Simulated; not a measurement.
# ScAl: symmetry broken, then relaxed, part 2 of 2

The task, for ScAl: disturb the structure and relax it again.

DFT PBEsol, scalar-relativistic, plane waves, PAW.

### 5 Relaxation of the disturbed structure

Input file input.yaml:

```yaml
crystal:
  lattice:
    - [3.3444038939, 0.0, 0.0]
    - [0.0, 3.3444038939, 0.0]
    - [0.0, 0.0, 6.6888077878]
  atoms:
    - { symbol: Sc, position: [0.4943447422, 0.5598052854, 0.2492211261] }
    - { symbol: Sc, position: [0.5056552578, 0.4401947146, 0.7507788739] }
    - { symbol: Al, position: [0.0656056049, 0.03182706, 0.498569407] }
    - { symbol: Al, position: [-0.0656056049, -0.03182706, 0.001430593] }
basis:
  ecutwfc: 420
kpoints:
  mp_grid: { grid: [10, 10, 6] }
hamiltonian:
  xc: pbesol
scf:
  occupations: { method: gaussian, width: 0.15 }
output:
  forces: true
  stress: true
  eigenvalues: true
relax:
  adjacent_minimum: "off"
  f_tol: 0.01
  max_steps: 80
  cell: { stress_tol: 0.1 }
```

Launch:

```sh
> dft run input.yaml --threads 1 --pin off --max-ram 2560MiB --backend cpu --events-out ev --progress --plain --runs-dir out
```

Standard output:

```text
Warning: RAYON_NUM_THREADS=1 ignored (pool sized by the plan → 1); use --threads N
Engine: dft, x86_64-unknown-linux-gnu
Pseudopotentials: kind: paw
Pseudopotential: Sc, paw, valence charge 11, recommended cutoff 420 eV (normal), Sc.paw
Pseudopotential: Al, paw, valence charge 3, recommended cutoff 420 eV (normal), Al.paw
Functional definition: PBEsol
  exchange = pbesol_x
  correlation = pbesol_c
Crystal: 4 atoms, lattice volume = 74.815 Å³
Basis set: ecut = 420 eV, 1447 PW (Γ), exchange–correlation on 48×48×90 points (8 copies of the dense FFT grid, shifted against one another)
Bands: 18, of which v1, the nominal top of the filled ones, is band 14 counted from 1 (13 counted from 0)
Symmetry: 1 space group operations
Space group: P1 (ITA 1), of the structure as read, at distance tolerance 4.2e-5 Å
k-points: 304 of 600 (time reversal used)
Non-local potential: Sc, projectors of the file, l = 0: 3, l = 1: 2, l = 2: 3, l = 3: 1
Non-local potential: Al, projectors of the file, l = 0: 2, l = 1: 2, l = 2: 1
PAW form: soft (Blöchl's): semilocal exchange-correlation on the pseudo side does not see the compensation charge
PAW frozen core: Sc, regenerated for the run's functional, and the local potential with it (the file was generated under x = pbe(κ = 0.804, μ = 0.2195149727645171), c = pbe(β = 0.06672455060314922))
PAW frozen core: Al, regenerated for the run's functional, and the local potential with it (the file was generated under x = pbe(κ = 0.804, μ = 0.2195149727645171), c = pbe(β = 0.06672455060314922))
PAW one-centre angular grid: Sc, 590 points (default); XC on 64 Gauss nodes
PAW one-centre angular grid: Al, 110 points (default); XC on 64 Gauss nodes
Initial density: superposition of atomic densities (neutral atoms: chi_scale 0, normalization atom), corrected by the library's trained network
Initial wavefunctions: pseudopotential atomic-orbital guess
Functional: x = pbesol(κ = 0.804, μ = 0.12345679012345678), c = pbesol(β = 0.046)
SCF iter   1: F=—  HF=-5273.103616 eV  |F-HF|=—  |Δ(HF+E_count)|=         —  Δρ=3.08e-3  dr2=8.12e-3  ethr=1.77e-3  ⟨swp⟩=5.2  Hψ=26614  notcnv=0
preconditioner: auto → Kerker (q_TF=auto, 2.316 Å⁻¹)  [metal: Δε(μ)=0.047 eV  Ē_g=4.051 eV  σ=0.150 eV  W_gap=0.17  n_scr=16 (ndim 8)  ℏωp=14.9 eV  f_vac=0.000  D(μ)=1.17/eV (n_scr^D=2)]
SCF iter   2: F=—  HF=-5273.101708 eV  |F-HF|=—  |Δ(HF+E_count)|=   1.91e-3  Δρ=1.84e-3  dr2=3.49e-3  ethr=2.90e-5  ⟨swp⟩=1.1  Hψ=7990  notcnv=0
SCF iter   3: F=—  HF=-5273.100531 eV  |F-HF|=—  |Δ(HF+E_count)|=   1.18e-3  Δρ=2.50e-4  dr2=4.83e-5  ethr=1.25e-5  ⟨swp⟩=2.0  Hψ=7260  notcnv=0
SCF iter   4: F=—  HF=-5273.100484 eV  |F-HF|=—  |Δ(HF+E_count)|=   4.73e-5  Δρ=7.26e-5  dr2=2.86e-6  ethr=1.73e-7  ⟨swp⟩=2.7  Hψ=9226  notcnv=0
iter 5 did not close the SCF: its close was put off for the readings that it lacked (scf_convergence_deferred on its scf_iter line)
SCF iter   5: F=-5273.100483 eV  HF=-5273.100483 eV  |F-HF|=2.97e-8  |Δ(HF+E_count)|=   1.06e-6  Δρ=1.32e-5  dr2=9.97e-8  ethr=1.02e-8  ⟨swp⟩=2.0  Hψ=6069  notcnv=0
SCF iter   6: F=-5273.100483 eV  HF=-5273.100483 eV  |F-HF|=1.08e-9  |Δ(HF+E_count)|=   1.80e-8  Δρ=2.00e-6  dr2=2.01e-9  ethr=3.56e-10  ⟨swp⟩=2.1  Hψ=19475  notcnv=0
SCF 1 converged in 6 iterations: F = -5273.100483 eV  dr2 = 2.01e-9
relax step   1: F+E_penalty+E_count = -5273.10048309 eV  Δ(F+E_penalty+E_count) = +0.000e0 eV  max|allowed force component| = 1.442e0 eV/Å  Δτ_max = 0.0000 Å  P = +2.953 GPa  Ω = 74.815 Å³  (6 SCF iters, dr2 threshold 1.00e-7 eV, accepted)
Crystal: 4 atoms, lattice volume = 74.374 Å³
Basis set: ecut = 420 eV, 1455 PW (Γ), exchange–correlation on 48×48×90 points (8 copies of the dense FFT grid, shifted against one another)
Initial density: handed on by an earlier stage of this run
Initial wavefunctions: those handed on with the density
iter 1 solved again at ethr=2.53e-4 eV; its pass at ethr=3.10e-3 eV (dr2=7.09e-2 eV) is discarded
SCF iter   1: F=—  HF=-5273.697447 eV  |F-HF|=—  |Δ(HF+E_count)|=         —  Δρ=8.60e-3  dr2=7.12e-2  ethr=2.53e-4  ⟨swp⟩=1.0  Hψ=37969  notcnv=0
preconditioner: auto → Kerker (q_TF=auto, 2.318 Å⁻¹)  [metal: Δε(μ)=0.029 eV  Ē_g=4.146 eV  σ=0.150 eV  W_gap=0.11  n_scr=16 (ndim 8)  ℏωp=14.9 eV  f_vac=0.000  D(μ)=1.41/eV (n_scr^D=2)]
SCF iter   2: F=—  HF=-5273.684705 eV  |F-HF|=—  |Δ(HF+E_count)|=   1.27e-2  Δρ=5.10e-3  dr2=2.70e-2  ethr=2.53e-4  ⟨swp⟩=1.0  Hψ=5472  notcnv=0
SCF iter   3: F=—  HF=-5273.677099 eV  |F-HF|=—  |Δ(HF+E_count)|=   7.61e-3  Δρ=6.10e-4  dr2=3.11e-4  ethr=9.64e-5  ⟨swp⟩=2.0  Hψ=7088  notcnv=0
SCF iter   4: F=—  HF=-5273.677048 eV  |F-HF|=—  |Δ(HF+E_count)|=   5.18e-5  Δρ=1.35e-4  dr2=1.02e-5  ethr=1.11e-6  ⟨swp⟩=2.3  Hψ=7196  notcnv=0
SCF iter   5: F=—  HF=-5273.677047 eV  |F-HF|=—  |Δ(HF+E_count)|=   1.46e-7  Δρ=2.77e-5  dr2=5.14e-7  ethr=3.63e-8  ⟨swp⟩=2.7  Hψ=8919  notcnv=0
SCF iter   6: F=-5273.677047 eV  HF=-5273.677047 eV  |F-HF|=7.20e-9  |Δ(HF+E_count)|=   4.28e-8  Δρ=4.28e-6  dr2=1.53e-8  ethr=1.43e-9  ⟨swp⟩=5.0  Hψ=21897  notcnv=0
SCF 2 converged in 6 iterations: F = -5273.677047 eV  dr2 = 1.53e-8
relax step   2: F+E_penalty+E_count = -5273.67704738 eV  Δ(F+E_penalty+E_count) = -5.766e-1 eV  max|allowed force component| = 3.132e-1 eV/Å  Δτ_max = 0.1948 Å  P = +0.672 GPa  Ω = 74.374 Å³  energy of the carried Pulay correction = +9.321e-5 eV  (6 SCF iters, dr2 threshold 4.00e-7 eV, accepted)
Crystal: 4 atoms, lattice volume = 74.728 Å³
iter 1 solved again at ethr=2.67e-5 eV; its pass at ethr=3.10e-3 eV (dr2=7.48e-3 eV) is discarded
SCF iter   1: F=—  HF=-5273.712600 eV  |F-HF|=—  |Δ(HF+E_count)|=         —  Δρ=2.69e-3  dr2=7.39e-3  ethr=2.67e-5  ⟨swp⟩=1.0  Hψ=32665  notcnv=0
preconditioner: auto → Kerker (q_TF=auto, 2.317 Å⁻¹)  [metal: Δε(μ)=0.033 eV  Ē_g=4.134 eV  σ=0.150 eV  W_gap=0.12  n_scr=16 (ndim 8)  ℏωp=14.9 eV  f_vac=0.000  D(μ)=1.51/eV (n_scr^D=8)]
SCF iter   2: F=—  HF=-5273.711352 eV  |F-HF|=—  |Δ(HF+E_count)|=   1.25e-3  Δρ=1.60e-3  dr2=2.74e-3  ethr=2.64e-5  ⟨swp⟩=1.0  Hψ=5472  notcnv=0
SCF iter   3: F=—  HF=-5273.710587 eV  |F-HF|=—  |Δ(HF+E_count)|=   7.65e-4  Δρ=1.89e-4  dr2=3.26e-5  ethr=9.79e-6  ⟨swp⟩=2.0  Hψ=7046  notcnv=0
SCF iter   4: F=—  HF=-5273.710591 eV  |F-HF|=—  |Δ(HF+E_count)|=   4.05e-6  Δρ=3.84e-5  dr2=6.59e-7  ethr=1.16e-7  ⟨swp⟩=2.2  Hψ=7172  notcnv=0
iter 5 did not close the SCF: its close was put off for the readings that it lacked (scf_convergence_deferred on its scf_iter line)
SCF iter   5: F=-5273.710591 eV  HF=-5273.710591 eV  |F-HF|=3.11e-10  |Δ(HF+E_count)|=   7.04e-8  Δρ=8.65e-6  dr2=3.61e-8  ethr=2.35e-9  ⟨swp⟩=2.6  Hψ=9185  notcnv=0
SCF iter   6: F=-5273.710591 eV  HF=-5273.710591 eV  |F-HF|=2.35e-10  |Δ(HF+E_count)|=   3.33e-9  Δρ=1.22e-6  dr2=9.34e-10  ethr=1.29e-10  ⟨swp⟩=1.7  Hψ=16601  notcnv=0
SCF 3 converged in 6 iterations: F = -5273.710591 eV  dr2 = 9.34e-10
relax step   3: F+E_penalty+E_count = -5273.71059119 eV  Δ(F+E_penalty+E_count) = -3.354e-2 eV  max|allowed force component| = 6.753e-3 eV/Å  Δτ_max = 0.0533 Å  P = +0.117 GPa  Ω = 74.728 Å³  energy of the carried Pulay correction = +1.831e-5 eV  (6 SCF iters, dr2 threshold 4.00e-7 eV, accepted)
Crystal: 4 atoms, lattice volume = 74.830 Å³
iter 1 solved again at ethr=2.75e-8 eV; its pass at ethr=3.10e-3 eV (dr2=7.69e-6 eV) is discarded
SCF iter   1: F=—  HF=-5273.710644 eV  |F-HF|=—  |Δ(HF+E_count)|=         —  Δρ=8.45e-5  dr2=8.73e-6  ethr=2.75e-8  ⟨swp⟩=2.1  Hψ=33806  notcnv=0
preconditioner: auto → Kerker (q_TF=auto, 2.316 Å⁻¹)  [metal: Δε(μ)=0.037 eV  Ē_g=4.130 eV  σ=0.150 eV  W_gap=0.14  n_scr=16 (ndim 8)  ℏωp=14.9 eV  f_vac=0.000  D(μ)=1.51/eV (n_scr^D=8)]
SCF iter   2: F=—  HF=-5273.710649 eV  |F-HF|=—  |Δ(HF+E_count)|=   5.77e-6  Δρ=4.99e-5  dr2=3.00e-6  ethr=2.75e-8  ⟨swp⟩=1.0  Hψ=5472  notcnv=0
iter 3 did not close the SCF: its close was put off for the readings that it lacked (scf_convergence_deferred on its scf_iter line)
SCF iter   3: F=-5273.710649 eV  HF=-5273.710649 eV  |F-HF|=3.97e-8  |Δ(HF+E_count)|=   9.18e-7  Δρ=8.06e-6  dr2=7.32e-8  ethr=1.07e-8  ⟨swp⟩=2.3  Hψ=7031  notcnv=0
iter 4 did not close the SCF: its close was put off for the readings that it lacked (scf_convergence_deferred on its scf_iter line)
SCF iter   4: F=-5273.710649 eV  HF=-5273.710649 eV  |F-HF|=1.12e-9  |Δ(HF+E_count)|=   2.75e-8  Δρ=1.73e-6  dr2=1.86e-9  ethr=2.61e-10  ⟨swp⟩=2.0  Hψ=7214  notcnv=0
iter 5 did not close the SCF: its close was put off for the readings that it lacked (scf_convergence_deferred on its scf_iter line)
SCF iter   5: F=-5273.710649 eV  HF=-5273.710649 eV  |F-HF|=6.73e-11  |Δ(HF+E_count)|=  5.13e-10  Δρ=4.74e-7  dr2=1.43e-10  ethr=6.63e-12  ⟨swp⟩=2.0  Hψ=9098  notcnv=0
SCF iter   6: F=-5273.710649 eV  HF=-5273.710649 eV  |F-HF|=5.46e-12  |Δ(HF+E_count)|=  2.36e-11  Δρ=9.37e-8  dr2=8.76e-12  ethr=1.00e-12  ⟨swp⟩=1.0  Hψ=15724  notcnv=0
SCF 4 converged in 6 iterations: F = -5273.710649 eV  dr2 = 8.76e-12
relax step   4: F+E_penalty+E_count = -5273.71064851 eV  Δ(F+E_penalty+E_count) = -5.733e-5 eV  max|allowed force component| = 2.025e-4 eV/Å  Δτ_max = 0.0011 Å  P = +0.004 GPa  Ω = 74.830 Å³  energy of the carried Pulay correction = -3.249e-6 eV  (6 SCF iters, dr2 threshold 9.14e-8 eV, accepted)
Initial wavefunctions: pseudopotential atomic-orbital guess (no wavefunctions were taken with the density)
iter 1 solved again at ethr=6.91e-9 eV; its pass at ethr=3.10e-3 eV (dr2=1.94e-6 eV) is discarded
SCF iter   1: F=—  HF=-5273.710648 eV  |F-HF|=—  |Δ(HF+E_count)|=         —  Δρ=5.03e-6  dr2=2.57e-9  ethr=6.91e-9  ⟨swp⟩=3.2  Hψ=42585  notcnv=0
SCF iter   2: F=—  HF=-5273.710655 eV  |F-HF|=—  |Δ(HF+E_count)|=   7.29e-6  Δρ=2.52e-6  dr2=3.98e-10  ethr=9.19e-12  ⟨swp⟩=2.1  Hψ=9931  notcnv=0
iter 3 did not close the SCF: its close was put off for the readings that it lacked (scf_convergence_deferred on its scf_iter line)
SCF iter   3: F=-5273.710655 eV  HF=-5273.710655 eV  |F-HF|=3.61e-10  |Δ(HF+E_count)|=   1.04e-9  Δρ=1.27e-6  dr2=1.33e-10  ethr=1.42e-12  ⟨swp⟩=1.0  Hψ=5472  notcnv=0
iter 4 did not close the SCF: its close was put off for the readings that it lacked (scf_convergence_deferred on its scf_iter line)
SCF iter   4: F=-5273.710655 eV  HF=-5273.710655 eV  |F-HF|=2.73e-12  |Δ(HF+E_count)|=  3.27e-10  Δρ=7.74e-8  dr2=6.76e-12  ethr=1.00e-12  ⟨swp⟩=1.0  Hψ=5475  notcnv=0
iter 5 did not close the SCF: its close was put off for the readings that it lacked (scf_convergence_deferred on its scf_iter line)
SCF iter   5: F=-5273.710655 eV  HF=-5273.710655 eV  |F-HF|=1.82e-12  |Δ(HF+E_count)|=    0.00e0  Δρ=3.61e-8  dr2=1.66e-12  ethr=1.00e-12  ⟨swp⟩=1.0  Hψ=5472  notcnv=0
iter 6 did not close the SCF: its close was put off for the readings that it lacked (scf_convergence_deferred on its scf_iter line)
SCF iter   6: F=-5273.710655 eV  HF=-5273.710655 eV  |F-HF|=0.00e0  |Δ(HF+E_count)|=    0.00e0  Δρ=1.59e-8  dr2=2.43e-13  ethr=1.00e-12  ⟨swp⟩=1.0  Hψ=5472  notcnv=0
SCF iter   7: F=-5273.710655 eV  HF=-5273.710655 eV  |F-HF|=9.09e-13  |Δ(HF+E_count)|=  9.09e-13  Δρ=6.65e-9  dr2=4.11e-14  ethr=1.00e-12  ⟨swp⟩=1.0  Hψ=12162  notcnv=0
SCF 5 converged in 7 iterations: F = -5273.710655 eV  dr2 = 4.11e-14
relax step   5: F+E_penalty+E_count = -5273.71065487 eV  Δ(F+E_penalty+E_count) = -6.360e-6 eV  max|allowed force component| = 2.026e-4 eV/Å  Δτ_max = 0.0000 Å  P = +0.005 GPa  Ω = 74.830 Å³  stress off target by 2.79e-2 GPa  SCF on the basis re-selected at this cell (its energy is not comparable with the rows above)  (7 SCF iters)
basis re-selected at this cell: Δ(F+E_penalty+E_count) = -6.360e-6 eV, ΔP = +0.001 GPa vs the last step (what re-selecting the basis moved, of the pressure what is left beyond the Pulay correction that the steps carried, after the strain that the cell walked since its last selection, with what the two solves' SCF thresholds leave and, on support functions, any second-order correction that the steps lacked; it is no measure of the basis error at this ecutwfc). This SCF's stress stands 2.79e-2 GPa from its target on what of the cell is left free (relax.cell.stress_tol is 1.00e-1 GPa) and its largest allowed force component is 2.03e-4 eV/Å (relax.f_tol is 1.00e-2 eV/Å): within both
SCF converged after 7 iterations
Free energy (F): -5273.710655 eV
Harris-Foulkes:  -5273.710655 eV  (|F-HF|=9.09e-13)
Internal energy: -5273.693623 eV  (E = F + TS)
E sigma→0 (E₀):  -5273.702139 eV
Entropy (-TS):   -0.017032 eV (-4.258 meV/atom)
Fermi energy:    9.802040 eV
--- Per-component energies (eV) ---
  E_band       = -294.584377
  E_kinetic    = 570.628360
  E_local      = -1817.222939  (includes V_loc(G=0)·N_el)
  E_nonlocal   = 189.853069
  E_hartree    = 659.828059
  E_xc         = -286.836614
  E_vxc        = -317.216891  (∫ρ·V_xc dr)
  E_paw        = -2774.369978  (= ΣΔE_a)
  E_vpaw       = -240.282109  (= ΣTr[D̂ρ^β])
  E_aug_tail   = 0.000017  (compensation charges beyond the density's cutoff)
  E_ewald      = -1815.869925
  E_core_change = 0.296328  (= ΣΔE_core)
  E_smearing   = -0.017032  (= −TS)
  E_closure    = -0.000000  (closes the sum)
  Σ components = -5273.710655   (vs F -5273.710655, Δ=0.00e0)
--- Forces (eV/Å), atoms counted from 1 ---
  atom   1  Sc     0.00010049    -0.00014455     0.00005475
  atom   2  Sc    -0.00012521     0.00012017     0.00010985
  atom   3  Al    -0.00017788    -0.00005591    -0.00001988
  atom   4  Al     0.00020260     0.00008029    -0.00014472
  max |Σ_I F_I| component: 1.56e-9 eV/Å
--- Stress (GPa, compression-positive) ---
        0.021843       0.001430      -0.000127
        0.001430       0.020949      -0.000144
       -0.000127      -0.000144      -0.027858
  P = ⅓ Tr σ = 0.0050 GPa (0.050 kbar)
--- Band table (eV; the first three rows and the last of 304) ---
  k-point 0: bands = ["-39.3648", "-39.3485", "-18.2386", "-18.0440", "-18.0390", "-18.0389", "-18.0215", "-18.0215", "1.2592", "4.0862", "5.1866", "9.0831", "9.0929", "10.0493", "10.6065", "10.6068", "12.5711", "12.5713"]
  k-point 1: bands = ["-39.3637", "-39.3496", "-18.2258", "-18.0572", "-18.0378", "-18.0378", "-18.0227", "-18.0227", "1.3600", "3.5423", "5.8269", "8.9827", "9.1442", "9.9669", "10.6816", "10.6820", "12.2439", "12.2442"]
  k-point 2: bands = ["-39.3607", "-39.3526", "-18.1906", "-18.0933", "-18.0346", "-18.0346", "-18.0259", "-18.0259", "1.6581", "2.7854", "6.8489", "8.5965", "9.2912", "9.7602", "10.9031", "10.9034", "11.7234", "11.7237"]
  k-point 303: bands = ["-39.3240", "-39.3240", "-18.1965", "-18.1965", "-18.1965", "-18.1965", "-18.0958", "-18.0957", "5.7903", "5.7904", "7.5437", "7.5438", "7.5439", "7.5439", "10.2169", "10.2170", "11.9786", "11.9786"]
--- Relaxed structure (4 steps of the walk, 4 accepted, 1 SCFs on fresh bases) ---
  F+E_penalty+E_count = -5273.71065487 eV   max|allowed force component| = 2.026e-4 eV/Å   (the final SCF, on the basis selected at the relaxed cell)
  cell:  # Å, volume = 74.8300 Å³
    - [3.3405954970695326, -2.4932497805199912e-5, 2.190982063989994e-6]
    - [-2.4932497805199912e-5, 3.3406828228628225, 2.4993868097348714e-6]
    - [4.381964127979988e-6, 4.998773619469743e-6, 6.705272185211546]
  atoms:
    - { symbol: Sc, position: [0.49999426473421676, 0.5000074897705327, 0.2499992430727476] }
    - { symbol: Sc, position: [0.5000064428571427, 0.49999320804690667, 0.7499984110705435] }
    - { symbol: Al, position: [9.070958734790631e-6, 3.0240985786211133e-6, 0.49999957404276] }
    - { symbol: Al, position: [-9.778550093949228e-6, -3.7219160175002385e-6, 2.771813949106414e-6] }
```

Wall time 4.2 min (1 thread of Intel Xeon Platinum 8259CL at 2.50GHz (Skylake/Cascade Lake), shared host); peak memory 0.77 GiB.

Relaxation path:

| step | energy from step 1 (eV/cell) | largest force component (eV/Å) | pressure (GPa) | volume (Å³) |
| --- | --- | --- | --- | --- |
| 1 | 0.0000 | 1.4419 | 2.95 | 74.81 |
| 2 | -0.5766 | 0.3132 | 0.67 | 74.37 |
| 3 | -0.6101 | 0.0068 | 0.12 | 74.73 |
| 4 | -0.6102 | 0.0002 | 0.00 | 74.83 |
| 5 | -0.6102 | 0.0002 | 0.00 | 74.83 |

Step 1 is the start. Step 5 repeats the geometry before it on a plane-wave basis chosen anew for that cell, so its energy need not be comparable with the rows above.

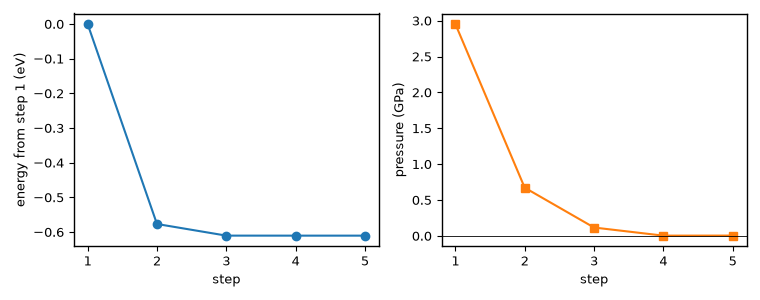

Energy and pressure along the relaxation.

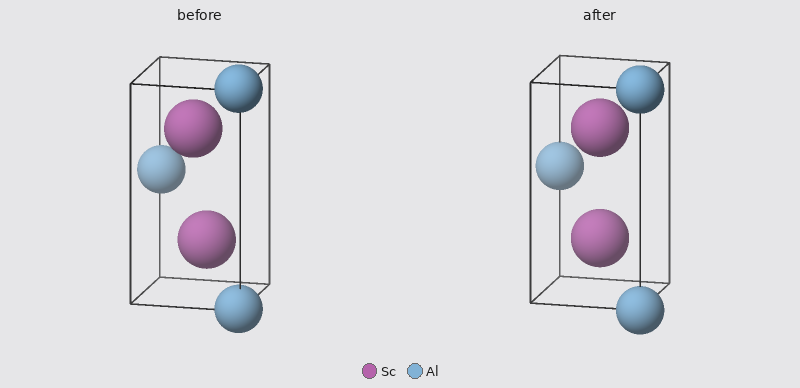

Before and after, at one scale.

|  | before | after | change |
| --- | --- | --- | --- |
| a (Å) | 3.344 | 3.341 | -0.1 % |
| b (Å) | 3.344 | 3.341 | -0.1 % |
| c (Å) | 6.689 | 6.705 | +0.2 % |
| volume (Å³/atom) | 18.70 | 18.71 | 0.0 % |
| shortest distance (Å) | 2.604 | 2.896 | +11.3 % |
| space group (0.01 Å) | P1 | P4/mmm | changed |

### 6 Results

What follows sums up all 2 parts. Changes of volume or cell count from the first structure of part 1.

```
                                 quantity                                      value
                  cost of the disturbance                             152.5 meV/atom
end of the relaxation, from the reference                              -0.0 meV/atom
                        final space group  Pm-3m (tolerance 0.05 Å; reference Pm-3m)
                            volume change                                    +0.02 %
```

The relaxation returns to the undisturbed structure, within 1.5 meV/atom: a sign of a true local minimum against this disturbance.
